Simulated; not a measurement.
**TiNb: energy against the total moment**

Does TiNb want a moment, and how stiff is it? The total moment is held at a row of values. Methods of the runs shown: PAW.

Program: an electronic-structure code. Level of theory: DFT, LDA, PAW with the program's default frozen-core files, scalar-relativistic. These are calculated values, not measurements.

**1. The structure to begin with**

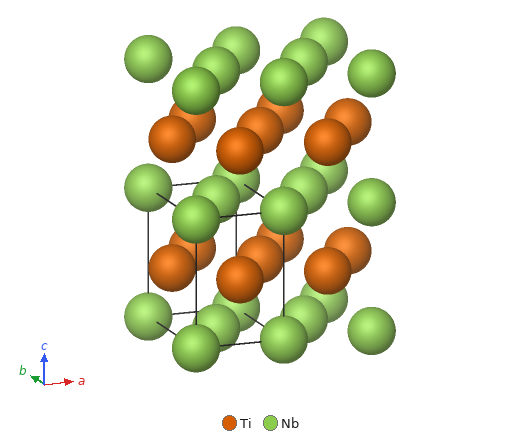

The starting structure, seen slightly off an axis (titanium orange, niobium green). 2×1×2 cells are drawn. Atoms on the faces are drawn again on the opposite ones. The cell drawn here is the conventional one.

As a file:

```
Ti Nb
1.0
     1.64100   -2.31805    0.00000
     1.64100    2.31805    0.00000
     0.00000    0.00000    4.64595
Ti Nb
1 1
Direct
  0.50000 0.50000 0.50000
  0.00000 0.00000 0.00000
```

Atoms are numbered in the order of the input: Ti1, Nb2.

**2. Free moments from the typed start, PAW**

File input.yaml:

```yaml
crystal:
  lattice:
    - [1.64100443, -2.31804545, 0.0]
    - [1.64100443, 2.31804545, 0.0]
    - [0.0, 0.0, 4.64594597]
  atoms:
    - { symbol: Ti, position: [0.5, 0.5, 0.5], spin: 1.0 }
    - { symbol: Nb, position: [0.0, 0.0, 0.0], spin: 1.0 }
magnetization:
  spin_polarized: true
kpoints:
  mp_grid: { grid: [11, 11, 6] }
scf:
  occupations: { method: fermi_dirac, width: 0.05 }
  lower_state_search: "off"
hamiltonian:
  xc: lda
  pseudopotentials: { kind: paw }
output:
  forces: true
  stress: true
  eigenvalues: true
  populations: true
  dos: { projected: true, de: 0.1, e_range: [-8, 5] }
  write_density: true
  write_potential: true
  elf: true
  volumetric_format: npy
```

Launch:

```sh
> dft run input.yaml --threads 1 --pin off --max-ram 3072MiB --backend cpu --events-out ev --progress --plain --runs-dir out
```

The program printed:

```text
Engine: dft
Pseudopotentials: kind: paw
Pseudopotential: Ti, paw, valence charge 12, recommended cutoff 420 eV (normal)
Pseudopotential: Nb, paw, valence charge 13, recommended cutoff 420 eV (normal)
Functional definition: SPW92
  exchange = slater_x
  correlation = pw_c
Crystal: 2 atoms, lattice volume = 35.346 Å³
Basis set: ecut = 420 eV, 709 PW (Γ)
Bands: 18, of which v1, the nominal top of the filled ones, is band 13 counted from 1 (12 counted from 0)
Symmetry: 8 space group operations
Space group: Cmmm (ITA 65), of the structure as read, at distance tolerance 3.3e-5 Å
Magnetic group: BNS 65.481 (UNI 579), of the structure as read, at distance tolerance 3.3e-5 Å
k-points: 144 of 726
Non-local potential: Ti, projectors of the file, l = 0: 3, l = 1: 2, l = 2: 3, l = 3: 1
Non-local potential: Nb, projectors of the file, l = 0: 3, l = 1: 2, l = 2: 2, l = 3: 1
PAW form: soft (Blöchl's): semilocal exchange-correlation on the pseudo side does not see the compensation charge
PAW frozen core: Ti, regenerated for the run's functional, and the local potential with it (the file was generated under x = pbe(κ = 0.804, μ = 0.2195149727645171), c = pbe(β = 0.06672455060314922))
PAW frozen core: Nb, regenerated for the run's functional, and the local potential with it (the file was generated under x = pbe(κ = 0.804, μ = 0.2195149727645171), c = pbe(β = 0.06672455060314922))
PAW one-centre angular grid: Ti, 590 points (default); XC on 64 Gauss nodes
PAW one-centre angular grid: Nb, 590 points (default); XC on 64 Gauss nodes
Initial density: superposition of atomic densities (chi_scale 0.1, normalization cell)
Starting moments: Σ|m| = 2 μB on 2 of 2 sites
Initial wavefunctions: pseudopotential atomic-orbital guess
Functional: x = slater, c = lda
SCF iter   1: F=—  HF=-6893.816908 eV  |F-HF|=—  |Δ(HF+E_count)|=         —  Δρ=7.30e-2 (↑7.30e-2 ↓4.62e-2)  dr2=8.29e0  dr2_m=5.13e-1  M=0.951 μB ∫|m|=0.951 μB  β_m=0.30  ethr=3.10e-3  ⟨swp⟩=5.2  Hψ=21097  notcnv=0
preconditioner: auto → none  [metal: Δε(μ)=0.001 eV  Ē_g=4.216 eV  σ=0.050 eV  W_gap=0.01  n_scr=6 (ndim 8)  ℏωp=18.7 eV  f_vac=0.000  D(μ)=3.33/eV (n_scr^D=42)  sad-step TF]
SCF iter   2: F=—  HF=-6893.060075 eV  |F-HF|=—  |Δ(HF+E_count)|=   7.57e-1  Δρ=5.48e-2 (↑5.48e-2 ↓2.13e-2)  dr2=1.15e0  dr2_m=3.30e-1  M=0.780 μB ∫|m|=0.780 μB  β_m=0.30  ethr=3.10e-3  ⟨swp⟩=2.2  Hψ=9352  notcnv=0  defer=56
SCF iter   3: F=—  HF=-6892.813761 eV  |F-HF|=—  |Δ(HF+E_count)|=   2.46e-1  Δρ=2.92e-2 (↑2.92e-2 ↓2.58e-2)  dr2=1.05e0  dr2_m=1.53e-1  M=0.777 μB ∫|m|=0.777 μB  β_m=0.30  ethr=3.10e-3  ⟨swp⟩=2.9  Hψ=9983  notcnv=0  defer=55
SCF iter   4: F=—  HF=-6892.724754 eV  |F-HF|=—  |Δ(HF+E_count)|=   8.90e-2  Δρ=1.94e-2 (↑1.79e-2 ↓1.94e-2)  dr2=2.03e-2  dr2_m=1.05e-1  M=0.636 μB ∫|m|=0.636 μB  β_m=0.30  ethr=3.10e-3  ⟨swp⟩=2.0  Hψ=8393  notcnv=0  defer=58
SCF iter   5: F=—  HF=-6892.744107 eV  |F-HF|=—  |Δ(HF+E_count)|=   1.94e-2  Δρ=1.41e-2 (↑1.41e-2 ↓1.38e-2)  dr2=3.35e-3  dr2_m=6.27e-2  M=0.577 μB ∫|m|=0.577 μB  β_m=0.30  ethr=8.10e-5  ⟨swp⟩=2.0  Hψ=9609  notcnv=0  defer=56
SCF iter   6: F=—  HF=-6892.754640 eV  |F-HF|=—  |Δ(HF+E_count)|=   1.05e-2  Δρ=1.12e-2 (↑1.12e-2 ↓1.11e-2)  dr2=1.47e-4  dr2_m=4.01e-2  M=0.513 μB ∫|m|=0.513 μB  β_m=0.30  ethr=1.34e-5  ⟨swp⟩=1.6  Hψ=5743  notcnv=0  defer=56
SCF iter   7: F=—  HF=-6892.761832 eV  |F-HF|=—  |Δ(HF+E_count)|=   7.19e-3  Δρ=8.94e-3 (↑8.93e-3 ↓8.94e-3)  dr2=7.91e-6  dr2_m=2.59e-2  M=0.460 μB ∫|m|=0.460 μB  β_m=0.30  ethr=5.86e-7  ⟨swp⟩=2.1  Hψ=8564  notcnv=0  defer=56
SCF iter   8: F=—  HF=-6892.766687 eV  |F-HF|=—  |Δ(HF+E_count)|=   4.85e-3  Δρ=7.36e-3 (↑7.36e-3 ↓7.24e-3)  dr2=1.03e-4  dr2_m=1.72e-2  M=0.412 μB ∫|m|=0.412 μB  β_m=0.30  ethr=3.16e-8  ⟨swp⟩=2.0  Hψ=8961  notcnv=0  defer=56
SCF iter   9: F=—  HF=-6892.770068 eV  |F-HF|=—  |Δ(HF+E_count)|=   3.38e-3  Δρ=6.04e-3 (↑6.04e-3 ↓5.97e-3)  dr2=1.44e-5  dr2_m=1.17e-2  M=0.371 μB ∫|m|=0.371 μB  β_m=0.30  ethr=3.16e-8  ⟨swp⟩=2.0  Hψ=8934  notcnv=0  defer=56
Mixer restart at iter 9: flushing history
spin-set hold released at iteration 9 (site moments contracting): the magnetisation degrees of freedom join the quasi-Newton model from the next iteration; the mixer history was flushed
SCF iter  10: F=—  HF=-6892.772498 eV  |F-HF|=—  |Δ(HF+E_count)|=   2.43e-3  Δρ=5.03e-3 (↑4.99e-3 ↓5.03e-3)  dr2=3.93e-5  dr2_m=8.13e-3  M=0.335 μB ∫|m|=0.335 μB  β_m=0.46  ethr=3.16e-8  ⟨swp⟩=2.0  Hψ=8566  notcnv=0  defer=56
SCF iter  11: F=—  HF=-6892.783134 eV  |F-HF|=—  |Δ(HF+E_count)|=   1.06e-2  Δρ=5.81e-3 (↑5.81e-3 ↓3.19e-3)  dr2=6.66e-2  dr2_m=1.99e-3  M=0.184 μB ∫|m|=0.184 μB  β_m=0.18  ethr=3.16e-8  ⟨swp⟩=3.3  Hψ=12618  notcnv=0  defer=56  recentre
SCF iter  12: F=—  HF=-6892.777104 eV  |F-HF|=—  |Δ(HF+E_count)|=   6.03e-3  Δρ=2.90e-3 (↑2.79e-3 ↓2.90e-3)  dr2=5.72e-5  dr2_m=2.61e-3  M=0.234 μB ∫|m|=0.234 μB  β_m=0.61  ethr=3.16e-8  ⟨swp⟩=3.8  Hψ=14078  notcnv=0  defer=56
SCF iter  13: F=—  HF=-6892.780439 eV  |F-HF|=—  |Δ(HF+E_count)|=   3.34e-3  Δρ=8.51e-4 (↑6.58e-4 ↓8.51e-4)  dr2=5.93e-5  dr2_m=1.83e-4  M=0.073 μB ∫|m|=0.074 μB  β_m=0.81  ethr=3.16e-8  ⟨swp⟩=2.5  Hψ=9348  notcnv=0  defer=56
SCF iter  14: F=—  HF=-6892.780861 eV  |F-HF|=—  |Δ(HF+E_count)|=   4.22e-4  Δρ=2.14e-4 (↑2.12e-4 ↓2.14e-4)  dr2=3.10e-6  dr2_m=1.42e-5  M=-0.018 μB ∫|m|=0.018 μB  β_m=0.90  ethr=3.16e-8  ⟨swp⟩=2.6  Hψ=9302  notcnv=0  defer=56
SCF iter  15: F=—  HF=-6892.780886 eV  |F-HF|=—  |Δ(HF+E_count)|=   2.51e-5  Δρ=9.32e-5 (↑9.32e-5 ↓7.70e-5)  dr2=1.01e-6  dr2_m=2.25e-6  M=-0.007 μB ∫|m|=0.007 μB  β_m=0.95  ethr=1.24e-8  ⟨swp⟩=2.0  Hψ=8413  notcnv=0  defer=56
SCF iter  16: F=—  HF=-6892.780891 eV  |F-HF|=—  |Δ(HF+E_count)|=   5.09e-6  Δρ=4.96e-5 (↑3.67e-5 ↓4.96e-5)  dr2=1.86e-6  dr2_m=1.96e-7  M=-0.002 μB ∫|m|=0.002 μB  β_m=0.76  ethr=4.03e-9  ⟨swp⟩=2.0  Hψ=8944  notcnv=0  defer=56
iter 17 did not close the SCF: its close was put off for a magnetic moment that had not settled (scf_convergence_deferred on its scf_iter line)
SCF iter  17: F=-6892.780891 eV  HF=-6892.780891 eV  |F-HF|=1.06e-9  |Δ(HF+E_count)|=   2.70e-7  Δρ=8.42e-6 (↑8.42e-6 ↓6.26e-6)  dr2=1.62e-8  dr2_m=1.37e-8  M=-0.001 μB ∫|m|=0.001 μB  β_m=0.78  ethr=4.00e-10  ⟨swp⟩=6.0  Hψ=28797  notcnv=0
iter 18 did not close the SCF: its close was put off for a magnetic moment that had not settled (scf_convergence_deferred on its scf_iter line)
SCF iter  18: F=-6892.780891 eV  HF=-6892.780891 eV  |F-HF|=8.44e-10  |Δ(HF+E_count)|=   2.72e-8  Δρ=2.75e-6 (↑1.99e-6 ↓2.75e-6)  dr2=2.57e-9  dr2_m=1.30e-9  M=-0.000 μB ∫|m|=0.000 μB  β_m=0.75  ethr=6.49e-11  ⟨swp⟩=4.0  Hψ=24185  notcnv=0
iter 19 did not close the SCF: its close was put off for a magnetic moment that had not settled (scf_convergence_deferred on its scf_iter line)
SCF iter  19: F=-6892.780891 eV  HF=-6892.780891 eV  |F-HF|=2.00e-11  |Δ(HF+E_count)|=   1.56e-9  Δρ=5.10e-7 (↑5.10e-7 ↓4.81e-7)  dr2=1.00e-10  dr2_m=6.15e-11  M=-0.000 μB ∫|m|=0.000 μB  β_m=0.73  ethr=1.03e-11  ⟨swp⟩=3.9  Hψ=24346  notcnv=0
SCF iter  20: F=-6892.780891 eV  HF=-6892.780891 eV  |F-HF|=1.71e-9  |Δ(HF+E_count)|=  1.53e-10  Δρ=7.02e-7 (↑6.36e-7 ↓7.02e-7)  dr2=1.82e-9  dr2_m=8.68e-12  M=0.000 μB ∫|m|=0.000 μB  ethr=1.00e-12  ⟨swp⟩=3.0  Hψ=20536  notcnv=0
the search or the solves at the SCF's close seem to have found levels that the self-consistency loop had missed (the run counts 1). By its estimate they hold under 1e-12 electrons; where the run keeps them, the occupations were computed again with them
WARN: the starting moments were not kept: the SCF closed with an absolute magnetisation of 1.4e-5 μB, where they sum to 2 μB in size (2 sites). That is at most 0.1 of that sum. Measured as dr2_m measures the in/out step, that magnetisation stands 3.3e-11 eV from none, at or under the dr2_threshold of 1.0e-7 eV: it is no larger than a step whose dr2_m would equal this threshold. The system may hold no moment; this SCF shows only that its start led to no more than that. To try another start: raise the starting moments (crystal.atoms[].spin, magnetization.per_species, magnetization.initial_magnetization, or on a non-collinear deck that types none of these the spinor_matrix: blocks that start its atoms; where the total moment is fixed, keep their sum and leave initial_magnetization as it is; typed ones take the place of any that the run laid by itself, positive ones on a crystal's lanthanoids without a Hubbard term where scf.initial_density.shell_occupations: [] is typed) or, if the notice of its spin-set hold's release reads "site moments contracting" or "site moments show no strong build", lengthen the hold (scf.mixing.spin_hold: { on: { confirm: 4 } }). Each may lead to a state that holds a moment. A second SCF, from the converged charge density, with the starting moments and any scf.initial_density.shell_occupations laid on it anew, would have followed, and was not run: the deck does not ask for one (magnetization.retry_lost_moments is false, the default). To let it run, set magnetization.retry_lost_moments: true and run the deck again, where that key's refused combinations let it; where memory then withholds it, that run's warning says so.
SCF 1 converged in 20 iterations: F = -6892.780891 eV  dr2 = 1.82e-9
SCF converged after 20 iterations
Magnetization: 0.0000 μB (12.5000 up, 12.5000 down)
Absolute magnetization: 0.0000 μB (∫|ρ↑−ρ↓|, with the PAW one-centre terms)
Spin contamination: 0.0000 ħ² per cell (⟨S²⟩ above its minimum at these occupations)
Per-site moments (μB) at R_I (Å): [(7.423859553518112e-6, 1.1715457697242924), (2.524297508904334e-6, 1.1715457697242924)]
Free energy (F): -6892.780891 eV
Harris-Foulkes:  -6892.780891 eV  (|F-HF|=1.71e-9)
Internal energy: -6892.749221 eV  (E = F + TS)
E sigma→0 (E₀):  -6892.765056 eV
Entropy (-TS):   -0.031669 eV (-15.835 meV/atom)
Fermi energy:    15.209026 eV
--- Per-component energies (eV) ---
  E_band       = -229.082653
  E_kinetic    = 667.388320
  E_local      = -1515.792217  (includes V_loc(G=0)·N_el)
  E_nonlocal   = 136.984815
  E_hartree    = 549.524810
  E_xc         = -270.750227
  E_vxc        = -333.830626  (∫ρ·V_xc dr)
  E_paw        = -3964.242476  (= ΣΔE_a)
  E_vpaw       = -282.882304  (= ΣTr[D̂ρ^β])
  E_aug_tail   = 0.000111  (compensation charges beyond the density's cutoff)
  E_ewald      = -2496.614003
  E_core_change = 0.751645  (= ΣΔE_core)
  E_smearing   = -0.031669  (= −TS)
  E_closure    = 0.000000  (closes the sum)
  Σ components = -6892.780891   (vs F -6892.780891, Δ=0.00e0)
--- Forces (eV/Å), atoms counted from 1 ---
  atom   1  Ti    -0.00000000     0.00000000     0.00000000
  atom   2  Nb     0.00000000     0.00000000     0.00000000
  max |Σ_I F_I| component: 6.31e-30 eV/Å
--- Stress (GPa, compression-positive) ---
      -10.238439       0.000000       0.000000
        0.000000      -9.176115       0.000000
        0.000000       0.000000      -9.703456
  P = ⅓ Tr σ = -9.7060 GPa (-97.060 kbar)
--- Band table (eV; the first three rows and the last of 288) ---
  k-point 0 ↑: bands = ["-40.6788", "-38.8688", "-17.3252", "-17.0408", "-16.9429", "-14.9426", "-14.5222", "-14.3106", "9.3163", "12.0482", "14.0263", "15.9132", "15.9184", "15.9305", "16.9733", "17.8835", "17.9592", "18.4981"]
  k-point 1 ↑: bands = ["-40.6778", "-38.8702", "-17.3028", "-17.0389", "-16.9429", "-14.9723", "-14.5251", "-14.3106", "9.5750", "12.0645", "14.1048", "15.8109", "15.8567", "16.1349", "16.4034", "17.8073", "17.9513", "18.4038"]
  k-point 2 ↑: bands = ["-40.6758", "-38.8730", "-17.2564", "-17.0352", "-16.9428", "-15.0333", "-14.5309", "-14.3105", "10.2822", "11.9295", "14.3028", "15.3364", "15.5327", "15.8385", "16.7551", "17.6135", "17.9368", "18.1958"]
  k-point 143 ↓: bands = ["-40.5653", "-38.6495", "-17.4912", "-17.2587", "-17.1307", "-15.5058", "-15.0231", "-14.8316", "12.3972", "13.1622", "13.7871", "14.3971", "16.0665", "16.3894", "16.9096", "17.1650", "19.0993", "21.0968"]
--- Löwdin populations: 2 sites ---
  site symbol       q [e]    m [muB]
     0     Ti     11.6158     0.0000
     1     Nb     13.2436     0.0000
  spilling = 0.005624 (of n_electrons = 25.000000)
```

Run time: 26 s. Hardware: 1 thread of Arm Neoverse V1, shared host; peak memory 0.41 GiB.

In short: total moment 0.00 μB; site moments Ti1 0.00, Nb2 0.00 μB; pressure -9.71 GPa; no gap.

States per cell in windows of 1 eV (zero at the Fermi level; grid of 0.10 eV, so sharp peaks spill over the borders):

```tsv
from	to	total	Ti 3d	Nb 4d
-6	-5	0.07	0.00	0.00
-5	-4	0.24	0.00	0.01
-4	-3	0.69	0.06	0.20
-3	-2	2.28	0.50	1.26
-2	-1	2.09	0.72	1.20
-1	0	3.34	1.44	1.62
0	1	2.77	1.55	0.81
1	2	1.16	0.68	0.38
2	3	3.35	2.26	1.00
```

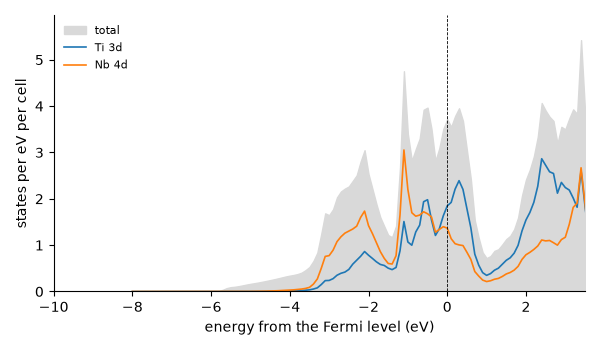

Density of states, total and projected.

The fields are shown in the conventional cell of this run's space group, carried over from its grid by interpolation.

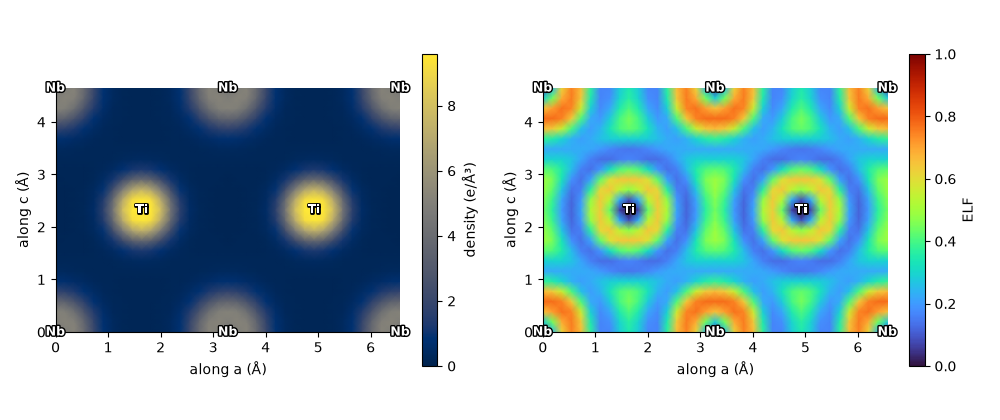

Density (left) and ELF (right) in a lattice plane of the grid's cell (edges 3.28 and 4.65 Å, at 0.000 of the third edge), which holds Ti and Nb. Only atoms in the plane are labelled. Both are smooth fields of the valence electrons: close to the nuclei they are not physical.

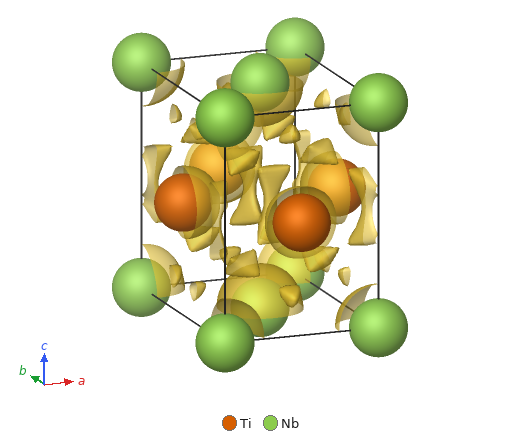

Surface of ELF = 0.49, drawn in one cell.

Outside the cores ELF peaks at 0.55 between the atoms, 1.8 Å from Ti.

(Continued in part 2 of 4.)
